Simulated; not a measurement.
# Direct or indirect: ZnH2O2 sheet (P-3m1)

```xyz
5
Lattice="3.2357 0.0037 0.0000 -1.6214 2.8007 0.0000 0.0000 0.0000 31.5104" Properties=species:S:1:pos:R:3 pbc="T T T"
Zn    0.0375    0.1013   10.0271
O     1.6543    1.0372    8.9986
O     0.0350    1.9696   11.0555
H     1.6545    1.0366    8.0315
H     0.0347    1.9699   12.0227
```

Method: PBE, independent particles, without spin-orbit coupling, line width 0.1 eV (Gaussian). The band structure gives a fundamental gap of 2.36 eV. The spectrum of vertical transitions near the edge:

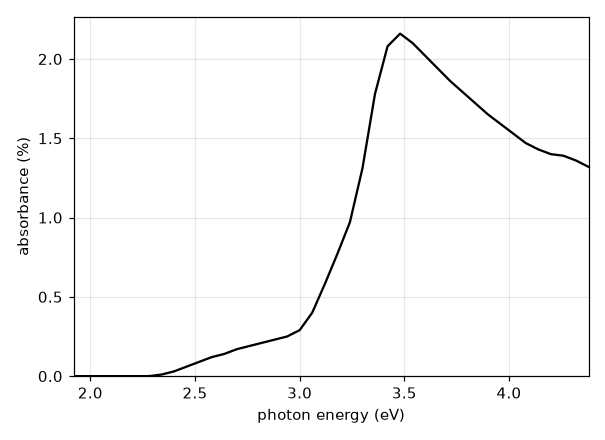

Q: Is the gap direct or indirect, and about where do vertical transitions set in?

A: Direct: the band path has its least direct gap at the fundamental one, 2.36 eV, and the curves rise from there. Lines are broadened by 0.1 eV, which spreads the edge. Along the first axis the transitions at the gap are weak, so the curve there climbs slowly.

Cells made by substitution are models, which may or may not match a known phase.

Measured cost of the runs behind these results (PBE, ZnH2O2, 5 atoms, cutoff 420 eV), all on 4 threads of Intel Xeon Platinum 8488C (Sapphire Rapids), shared host:

| run | k-mesh | dense mesh | wall time |
| --- | --- | --- | --- |
| cell relaxation | 10×10×1 | – | 23 s |
| SCF and bands | 9×9×1 | – | 7.8 s |
| SCF and optical response | 9×9×1 | 14×14×1 | 62 s |

[Logs are printed without paths, hosts, clocks, repeated set-up lines and the standing remarks that a program may print on its own settings, such as how far it seeks lower states.]
